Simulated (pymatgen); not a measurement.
# X-ray and neutron powder patterns of CrO₂

CrO₂ (space group Pnma, No. 62), a = 9.279 Å, b = 3.009 Å and c = 4.764 Å (computed by DFT). The two patterns below are simulations from the same structure, for X-rays of 0.8266 Å and neutrons of 1.225 Å (without magnetic scattering). The axis d doesn’t depend on the wavelength, so lines of the same planes stand at the same place.

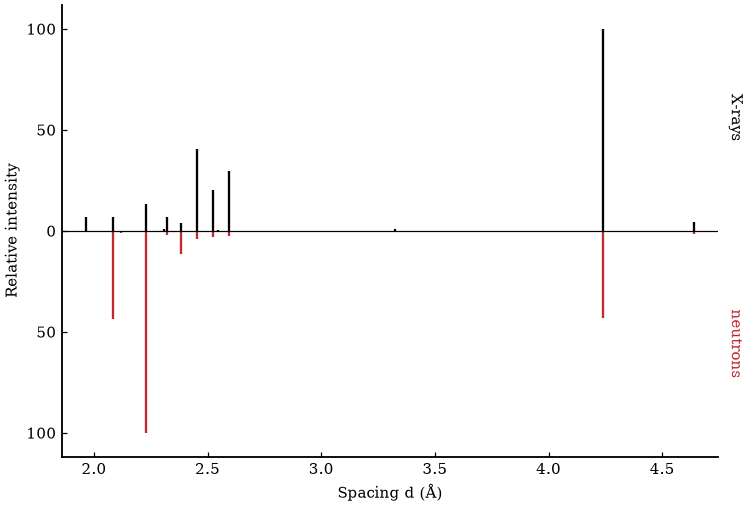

In the range that both cover, (101) (d = 4.238 Å) is the strongest line with X-rays and (211) (d = 2.231 Å) with neutrons. (211) goes from 14 % with X-rays to 100 % with neutrons. (101) goes from 100 % with X-rays to 43 % with neutrons. X-rays scatter from electrons, so Cr with 24 of them outweighs O with 8, and the atoms' scattering falls off towards small d. Neutrons scatter from nuclei, without such a fall-off, and with scattering lengths that have nothing to do with the number of electrons: 3.6 fm for Cr and 5.8 fm for O. Both patterns are scaled to their strongest line in the range shown; lines under about 1 % are missing. The structure is taken as given: this run doesn't tell whether it is the form that the compound takes at room conditions.

What the underlying runs cost (pymatgen, CrO2), all on 1 thread of Arm Neoverse V1, shared host:

| run | wall time |
| --- | --- |
| X-ray powder pattern | 1.8 s |
| neutron powder pattern | 1.5 s |
